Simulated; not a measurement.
## Run report: CH4O, single-point calculation

System: CH4O.
Method: RKS wB97M-V/def2-TZVPP.

The geometry comes from this level: PBE0-D4/def2-TZVP.

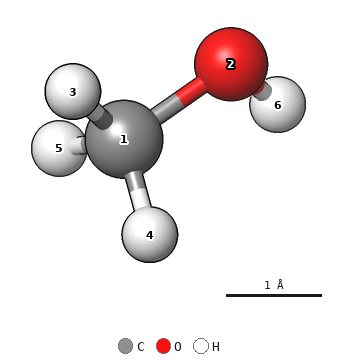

*The structure as given in the input (ball-and-stick view, seen at a tilt; atoms are numbered from 1 in the order of the input).*

Input
```yaml
crystal:
  periodic: [false, false, false]
  atoms:
    - {symbol: C, position_ang: [-0.087374, -0.206980, -0.276281]}
    - {symbol: O, position_ang: [-0.167665, 0.313312, 1.030648]}
    - {symbol: H, position_ang: [-0.862846, -0.968383, -0.365447]}
    - {symbol: H, position_ang: [0.880817, -0.681766, -0.478613]}
    - {symbol: H, position_ang: [-0.270419, 0.556765, -1.042402]}
    - {symbol: H, position_ang: [0.507486, 0.987053, 1.132096]}
basis:
  gaussian: {orbitals: def2-TZVPP}
hamiltonian: {xc: {name: wB97M-V}}
```

Run on 2 threads of Intel Xeon, 31 GiB of memory available, shared host.

Command:
```bash
dft run in.yaml --threads 2 --pin off --events-out ev --progress --plain --max-ram 4352MiB
```

What the program printed
```
Functional definition: wB97M-V
  name "wB97M-V"
  cite "Mardirossian & Head-Gordon, J. Chem. Phys. 144, 214110 (2016) doi:10.1063/1.4952647"
  cite "Becke, J. Chem. Phys. 107, 8554 (1997) doi:10.1063/1.475007"
  cite "Vydrov & Van Voorhis, J. Chem. Phys. 133, 244103 (2010) doi:10.1063/1.3521275"
  # Of w^i u^j: cxij and so on, Table III.
  parameter omega = 0.3/bohr
  parameter cx = 0.15
  parameter cx01 = 1.007
  parameter cx10 = 0.259
  parameter css00 = 0.443
  parameter css04 = -1.437
  parameter css10 = -4.535
  parameter css20 = -3.390
  parameter css43 = 4.278
  parameter cos00 = 1.000
  parameter cos10 = 1.358
  parameter cos20 = 2.924
  parameter cos21 = -8.812
  parameter cos60 = -1.390
  parameter cos61 = 9.142
  parameter b = 6.0
  parameter c = 0.01
  gx(w, u) = 1 - cx + cx01*u + cx10*w
  gss(w, u) = css00 + css04*u^4 + css10*w + css20*w^2 + css43*w^4*u^3
  gos(w, u) = cos00 + cos10*w + (cos20 + cos21*u)*w^2 + (cos60 + cos61*u)*w^6
  exchange = spin_sum(e_x_unif_sr(omega)*gx(b97_w, b97_u_x)) + cx*exact_x_sr(omega) + exact_x_lr(omega)
  correlation = spin_sum(e_c_pw_mod_same_spin*gss(b97_w, b97_u_same))
      + integral(e_c_pw_mod_opposite_spin*gos(b97_w_opposite, b97_u_opposite)) + vv10(b, c)
567 factors; their error is unknown
150 factors; integrals over basis functions are off by at most 9.9e-6 eV
mean field evaluation 1: about -3145.9769 eV, gradient 4.0e1 eV
mean field evaluation 2: about -3146.3531 eV, gradient 4.0e1 eV
mean field evaluation 4: about -3148.8399 eV, gradient 1.2e0 eV
mean field evaluation 8: about -3148.8396 eV, gradient 3.9e-1 eV
mean field evaluation 16: about -3148.8398 eV, gradient 3.0e-5 eV
mean field -3148.83978397 eV, -115.7177277008 hartree, gradient 3.0e-5 eV, S^2 0.000000; 0 other end points of the search recorded, 0 dependent functions left out
reference -3148.83981757 eV, -115.7177289352 hartree; 9, 9 occupied and 109, 109 virtual orbitals, 567 factors
Total energy: -3148.83981757 eV, -115.7177289352 hartree
```

Summary

```json
{"quantity": "outcome", "value": "converged"}
{"quantity": "total energy", "value": "−3148.8398 eV"}
{"quantity": "SCF solution under orbital rotations", "value": "stable"}
{"quantity": "wall time", "value": "1.4 s (CPU time 2.5 s)"}
{"quantity": "peak memory", "value": "0.19 GiB"}
```
